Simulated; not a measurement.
# Si: single-point calculation

System: Si (8 atoms in the cell).
Method: DFT LDA, scalar-relativistic, plane waves, PAW, no spin polarisation.

The structure derives from a Materials Project entry. It belongs to a series of runs on one base structure; here: all atoms moved at random (sigma 0.15 A a component), cell strained at random (sigma 0.01). Figures and captions count atoms from 1; the log counts them from 0 in places.

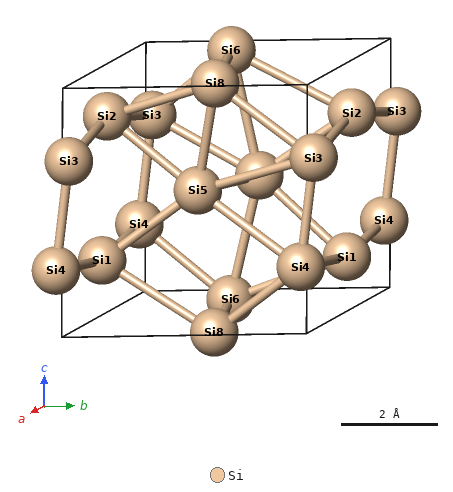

Fig. 1: The structure as given in the input (ball-and-stick view of the cell of the calculation, set on other vectors, seen slightly off an axis; atoms are numbered from 1 in the order of the input). An atom can appear more than once, as a periodic image.

The input
```yaml
crystal:
  lattice:
    - [4.5707887013, -2.38459649, 0.008040201]
    - [4.5966239673, 2.4329003318, 0.0308503898]
    - [0.0227580351, 0.0249567391, 5.3300925801]
  atoms:
    - { symbol: Si, position: [0.4804191071, 0.5206069418, 0.7801407584] }
    - { symbol: Si, position: [0.5391368701, 0.4592349366, 0.2126073951] }
    - { symbol: Si, position: [1.0160284101, 0.0159726838, 0.290411789] }
    - { symbol: Si, position: [-0.0308784126, 1.0098628687, 0.729299994] }
    - { symbol: Si, position: [0.7660556784, 0.6788009854, 0.4756363261] }
    - { symbol: Si, position: [0.1910439895, 0.2399628049, -0.0051919679] }
    - { symbol: Si, position: [0.2776426396, 0.2836730223, 0.490313968] }
    - { symbol: Si, position: [0.7605517178, 0.7918857565, 0.0267817373] }
basis:
  ecutwfc: 420
kpoints:
  mp_grid: { grid: [10, 10, 8] }
hamiltonian:
  xc: lda
scf:
  occupations: { method: gaussian, width: 0.15 }
output:
  forces: true
  stress: true
  eigenvalues: true
  write_density: true
  write_potential: true
  elf: true
  volumetric_format: npy
```

Command:
```bash
dft run input.yaml --threads 2 --pin off --max-ram 5120MiB --backend cpu --events-out ev --progress --plain --runs-dir out
```

Log
```
Engine: dft, x86_64-unknown-linux-gnu
Pseudopotentials: kind: paw
Pseudopotential: Si, paw, valence charge 4, recommended cutoff 420 eV (normal), Si.paw
Functional definition: SPW92
  exchange = slater_x
  correlation = pw_c
Crystal: 8 atoms, lattice volume = 117.691 Å³
Basis set: ecut = 420 eV, 2303 PW (Γ)
Bands: 24, of which v1, the nominal top of the filled ones, is band 16 counted from 1 (15 counted from 0)
Symmetry: 1 space group operations
Space group: P1 (ITA 1), of the structure as read, at distance tolerance 4.9e-5 Å
k-points: 404 of 800 (time reversal used)
Non-local potential: Si, projectors of the file, l = 0: 2, l = 1: 2, l = 2: 2
PAW form: soft (Blöchl's): semilocal exchange-correlation on the pseudo side does not see the compensation charge
PAW frozen core: Si, regenerated for the run's functional, and the local potential with it (the file was generated under x = pbe(κ = 0.804, μ = 0.2195149727645171), c = pbe(β = 0.06672455060314922))
PAW one-centre angular grid: Si, 110 points (default); XC on 64 Gauss nodes
Initial density: superposition of atomic densities (neutral atoms: chi_scale 0, normalization atom), corrected by the library's trained network
Initial wavefunctions: pseudopotential atomic-orbital guess
Functional: x = slater, c = lda
SCF iter   1: F=—  HF=-4866.911682 eV  |F-HF|=—  |Δ(HF+E_count)|=         —  Δρ=5.18e-3  dr2=2.90e-2  ethr=1.77e-3  ⟨swp⟩=7.3  Hψ=57572  notcnv=0
preconditioner: auto → Kerker (q_TF=auto, 2.196 Å⁻¹)  [metal: Δε(μ)=0.005 eV  Ē_g=8.102 eV  σ=0.150 eV  W_gap=0.02  n_scr=20 (ndim 8)  ℏωp=19.4 eV  f_vac=0.000  D(μ)=2.65/eV (n_scr^D=20)]
SCF iter   2: F=—  HF=-4866.904704 eV  |F-HF|=—  |Δ(HF+E_count)|=   6.98e-3  Δρ=2.99e-3  dr2=9.63e-3  ethr=9.07e-5  ⟨swp⟩=1.0  Hψ=12947  notcnv=0
SCF iter   3: F=—  HF=-4866.900586 eV  |F-HF|=—  |Δ(HF+E_count)|=   4.12e-3  Δρ=3.45e-4  dr2=1.64e-4  ethr=3.01e-5  ⟨swp⟩=2.0  Hψ=15366  notcnv=0
SCF iter   4: F=—  HF=-4866.900512 eV  |F-HF|=—  |Δ(HF+E_count)|=   7.43e-5  Δρ=6.77e-5  dr2=3.66e-6  ethr=5.14e-7  ⟨swp⟩=2.0  Hψ=15390  notcnv=0
SCF iter   5: F=—  HF=-4866.900512 eV  |F-HF|=—  |Δ(HF+E_count)|=   6.26e-8  Δρ=8.66e-6  dr2=8.51e-8  ethr=1.14e-8  ⟨swp⟩=2.0  Hψ=15454  notcnv=0
SCF iter   6: F=-4866.900512 eV  HF=-4866.900512 eV  |F-HF|=5.08e-10  |Δ(HF+E_count)|=   5.08e-9  Δρ=1.08e-6  dr2=1.46e-9  ethr=2.66e-10  ⟨swp⟩=10.9  Hψ=69265  notcnv=0
SCF 1 converged in 6 iterations: F = -4866.900512 eV  dr2 = 1.46e-9
  greatest PAW one-centre occupation: 0.667 electrons in one spin orbital (limit 2), on the Si atom at site 4 (counted from 0), in its partial waves of l = 0
SCF converged after 6 iterations
Free energy (F): -4866.900512 eV
Harris-Foulkes:  -4866.900512 eV  (|F-HF|=5.08e-10)
Internal energy: -4866.870683 eV  (E = F + TS)
E sigma→0 (E₀):  -4866.885597 eV
Entropy (-TS):   -0.029829 eV (-3.729 meV/atom)
Fermi energy:    9.953737 eV
--- Per-component energies (eV) ---
  E_band       = 139.921958
  E_kinetic    = 336.896885
  E_local      = -28.747287  (includes V_loc(G=0)·N_el)
  E_nonlocal   = 215.168085
  E_hartree    = 13.030057
  E_xc         = -447.433279
  E_vxc        = -388.487959  (∫ρ·V_xc dr)
  E_paw        = -3886.932846  (= ΣΔE_a)
  E_vpaw       = -20.967836  (= ΣTr[D̂ρ^β])
  E_aug_tail   = 0.000049  (compensation charges beyond the density's cutoff)
  E_ewald      = -1069.526993
  E_core_change = 0.674646  (= ΣΔE_core)
  E_smearing   = -0.029829  (= −TS)
  E_closure    = 0.000000  (closes the sum)
  Σ components = -4866.900512   (vs F -4866.900512, Δ=0.00e0)
--- Forces (eV/Å), atoms counted from 1 ---
  atom   1  Si     0.25539002    -0.04227812    -0.69784908
  atom   2  Si    -0.37315207     1.69223560     0.57299667
  atom   3  Si    -0.30388888    -1.43156987    -0.17449018
  atom   4  Si    -0.08512507    -0.26563803     0.34472098
  atom   5  Si    -0.35812619     2.04440553     0.54270852
  atom   6  Si     0.37137323    -0.54597784    -0.47972909
  atom   7  Si     0.29302838    -1.57611710     0.30219672
  atom   8  Si     0.20049711     0.12494275    -0.41054763
  max |Σ_I F_I| component: 6.91e-6 eV/Å
--- Stress (GPa, compression-positive) ---
        0.416357      -1.138043      -0.761572
       -1.138043       6.863491      -1.070766
       -0.761572      -1.070766       3.233602
  P = ⅓ Tr σ = 3.5045 GPa (35.045 kbar)
--- Band table (eV; the first three rows and the last of 404) ---
  k-point 0: bands = ["-4.1561", "0.7203", "0.8510", "2.0758", "2.6699", "3.0285", "3.1242", "4.3331", "4.7154", "6.8000", "7.1240", "7.3030", "7.5714", "7.7900", "7.8810", "7.9525", "8.0912", "8.3187", "8.4781", "10.9539", "11.6389", "14.8126", "15.3035", "15.8693"]
  k-point 1: bands = ["-4.0789", "-0.3282", "1.9086", "2.2329", "2.7415", "3.1019", "3.2043", "4.4068", "4.7818", "6.0257", "6.4154", "6.7800", "6.9463", "7.4377", "7.7684", "8.4257", "8.7771", "9.2315", "9.3949", "11.4211", "12.0708", "13.2557", "15.3696", "16.3447"]
  k-point 2: bands = ["-3.8492", "-1.3100", "2.2905", "2.9265", "3.1547", "3.3220", "3.5338", "4.6334", "4.9725", "5.2952", "5.5192", "5.8663", "6.0283", "6.7943", "7.1879", "9.5420", "9.7484", "10.5609", "10.7250", "11.7026", "12.5004", "13.1173", "15.5229", "15.7872"]
  k-point 403: bands = ["-1.6888", "-1.2602", "-1.1932", "-0.6346", "2.2339", "2.7590", "3.9013", "4.2320", "7.8554", "8.0202", "8.2810", "8.4247", "8.6460", "8.7040", "9.0079", "9.0775", "9.3134", "9.8377", "11.2494", "11.8764", "11.9592", "12.1716", "12.5151", "12.6555"]
```

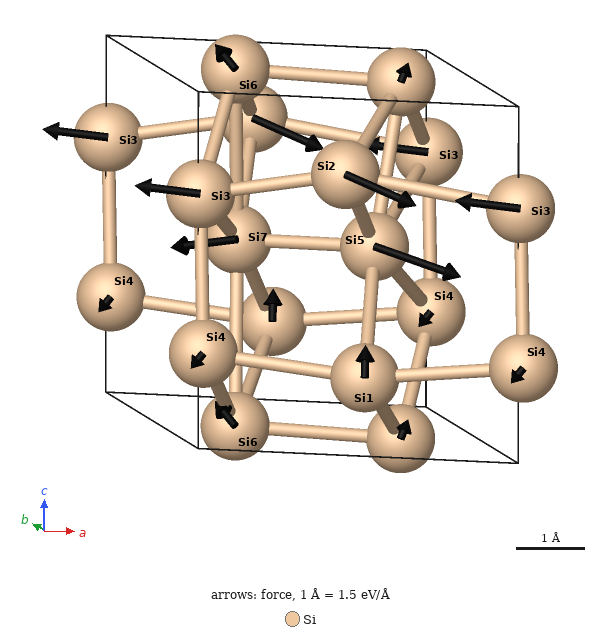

Fig. 2: Forces on the atoms as black arrows (ball-and-stick view of the cell of the calculation, set on other vectors, seen slightly off an axis; atoms are numbered from 1 in the order of the input). The largest act on Si5 (2.15 eV/Å); Si2 (1.83 eV/Å); Si7 (1.63 eV/Å); Si3 (1.47 eV/Å), among others. The geometry is not a stationary point of this energy.

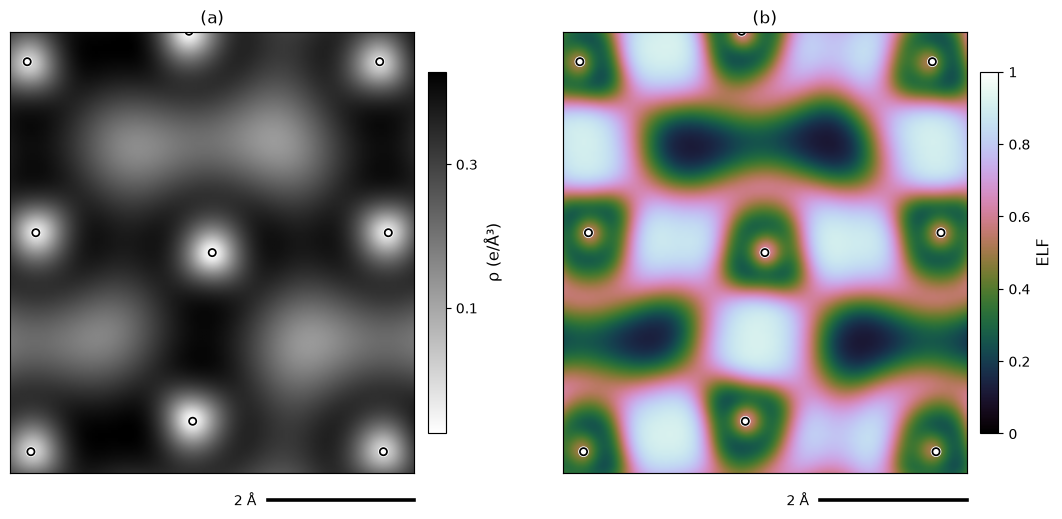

Fig. 3: (a) valence pseudo-density; (b) ELF on the (010) plane of the conventional cell. Circles mark the nuclei in the plane (Si). The section cuts through Si sites. Si–Si (2.25 Å): the density is about 0.6 e/Å³ at the midpoint, a local maximum along the line; the ELF peaks at about 0.90 between the atoms, as expected for localised, shared-pair bonding. Si–Si (2.43 Å): the density is about 0.46 e/Å³ at the midpoint, a local maximum along the line; the ELF peaks at about 0.90 between the atoms, which marks a covalent bond. Si–Si (2.43 Å): the density is about 0.46 e/Å³ at the midpoint, a local maximum along the line; the ELF peaks at about 0.90 between the atoms (a covalent bond). Away from the nuclei the density in this plane falls to 0.11 e/Å³ at its lowest. In a PAW calculation such maps are meaningful between the atoms, not at the nuclei.

Results in brief

| quantity | value |
| --- | --- |
| outcome | converged |
| space group (tolerance 0.01 Å) | P1 (1) |
| electrons treated | 32 |
| free energy | −4866.9005 eV |
| Fermi energy | 9.954 eV |
| gap on the k-point mesh | none (metallic) |
| pressure | 3.50 GPa |
| largest force (length of the vector) | 2.145 eV/Å |
| hardware | 2 threads of Intel Xeon @ 2.50GHz (Skylake/Cascade Lake), 189 GiB of memory available, shared host |
| wall time | 1.9 min (CPU time 3.8 min) |
| peak memory | 1.1 GiB |
